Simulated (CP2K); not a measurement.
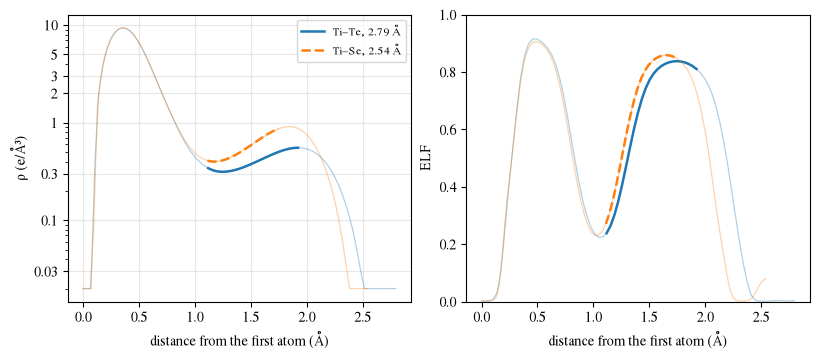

The picture shows: TiTeSe (slab). Valence charge density (pseudo) and ELF along straight lines between neighbouring atoms. Thin, pale parts lie inside the atomic spheres.

Not relaxed (largest force 0.3 eV/Å).

Method: Kohn-Sham DFT of a periodic cell, PBE, GTH-PBE with UZH-TZVP basis in CP2K.

Core electrons are replaced by pseudopotentials, and the valence fields are smoothed inside the atomic spheres.

Compare the contacts.

Ti–Te (2.79 Å): the density is about 0.34 e/Å³ at the midpoint; the ELF is about 0.65 at the midpoint.
Ti–Se (2.54 Å): ρ at the midpoint is about 0.42 e/Å³; the ELF is about 0.55 at the midpoint.

Time and hardware: the CP2K run behind this needed 40 s (wall time) on 2 MPI ranks of Arm Neoverse V2. The host was shared with other jobs, which can slow a run.
